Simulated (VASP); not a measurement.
# The crystal structure of Fe

Iron (Fe) in the cubic space group Im3̄m; a = 2.751 Å. The picture shows the structure after relaxing cell and atoms with LDA in VASP.

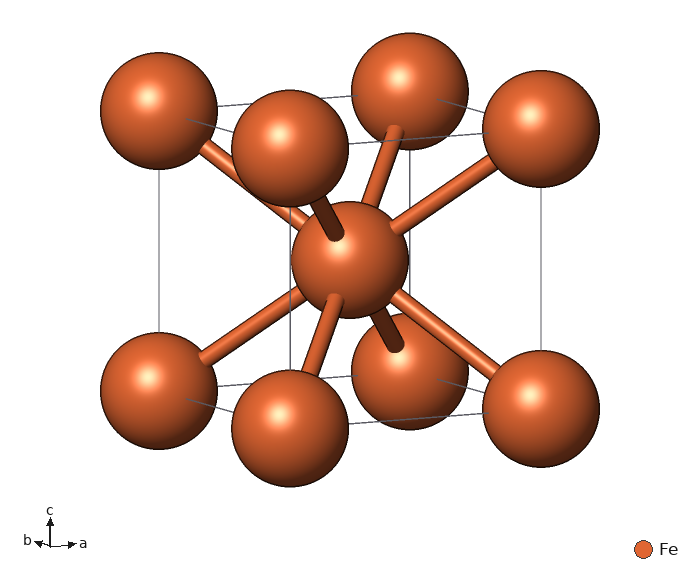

Around each Fe lie eight Fe, at the corners of a regular cube, 2.38 Å away. Six more follow at 2.75 Å.

With 2 formula units in a cell of 20.8 Å³ the density is 8.91 g/cm³. The relaxed cell's volume is 11.5 % smaller than the measured one.

The run (VASP, cell relaxation, LDA, spin-polarised, Fe, 1 atom, k-mesh 13×13×13, cutoff 520 eV) took 26 s on 2 MPI ranks of AMD EPYC 7R43 (Zen 3), shared host.
